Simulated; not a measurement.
## PtSe2 (Sudovikovite, P-3m1): optical mode 1 Eg against strain, fitted and tested on a withheld row

The database entry behind the starting cell has ideal inner coordinates that were not refined, so it need not match the best structure at ambient conditions.

System: PtSe2 (Sudovikovite, P-3m1), 2 Se and 1 Pt in the cell. From the study “PtSe2 (Sudovikovite, P-3m1) under uniaxial strain along c”.

Method: DFT PBE+D3(BJ), scalar-relativistic, plane waves, PAW; PAW set soft_1. Settings shared by all rows: cutoff 420 eV. These are harmonic frequencies at zero temperature: anharmonic shifts, linewidths and thermal expansion are left out. Spin-orbit coupling is left out, which can matter for the heavy elements here. Only the zone centre was solved, so an instability at another wavevector cannot show here.

Optical modes are counted from below at rest and tracked from member to member by their patterns, and modes that stay within 0.3 cm⁻¹ of each other stand once; labels, where given, are those at rest; the edges not held and the atoms are relaxed in each cell; all runs use 15×15×10 k points and Methfessel-Paxton smearing of 0.2 eV.

Computed values, one withheld:

```tsv
strain (%)	optical mode 1 Eg (cm⁻¹)
-4	160.09
-3	160.04
-2	160.09
-1	?
0	160.50
1	160.86
2	161.30
3	161.82
4	162.40
```

**Question.** Choose a law, fit it, and give the withheld optical mode 1 Eg (strain = -1 %).

**Law.** A mode that keeps its pattern shifts smoothly with strain, linearly at first; a cubic holds the slope and its change. In symbols, ω = c0 + c1 x + c2 x² + c3 x³, x in %, with optical mode 1 Eg in cm⁻¹.

**Fit.** Least squares on 8 rows gives c0 = 160.508, c1 = 0.30699, c2 = 0.046298 and c3 = -0.0011411.

```tsv
strain (%)	computed	fit	computed − fit
-4	160.09	160.094	-0.004
-3	160.04	160.035	0.005
-2	160.09	160.088	0.002
0	160.50	160.508	-0.008
1	160.86	160.860	0.000
2	161.30	161.298	0.002
3	161.82	161.815	0.005
4	162.40	162.404	-0.004
```

At zero strain the mode shifts by 0.307 cm⁻¹, or 0.191 %, for each percent of strain.

**Prediction.** At strain = -1 % the law predicts 160.248 cm⁻¹. The computed value is 160.25 cm⁻¹, within one unit of its last digit of the prediction. The row lies between fitted rows, so this is an interpolation. The miss is of the size of the rounding of the printed values.

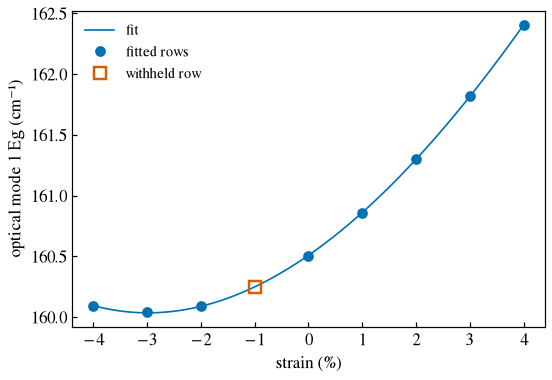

The rows, the fitted law and the withheld row.

Measured cost of this study's runs, whether or not they are used above (PBE+D3(BJ), PtSe2, 3 atoms, cutoff 420 eV), all on 4 threads of Intel Xeon at 2.50GHz (Skylake/Cascade Lake), shared host:

| run | k-mesh | runs | wall time |
| --- | --- | --- | --- |
| cell relaxation | 6×6×4 | 1 | 17 s |
| cell relaxation | 15×15×10 | 10 | 84 s to 3.2 min each |
| DFPT phonons | 15×15×10 | 9 | 4.8 to 6.5 min each |

[Logs are printed without paths, hosts, clocks, repeated set-up lines and the standing remarks that a program may print on its own settings, such as how far it seeks lower states.]

[Hosts, paths, dates, database ids (printed as entryN), source tags and the programs' standing remarks are cut or masked in the printed files.]
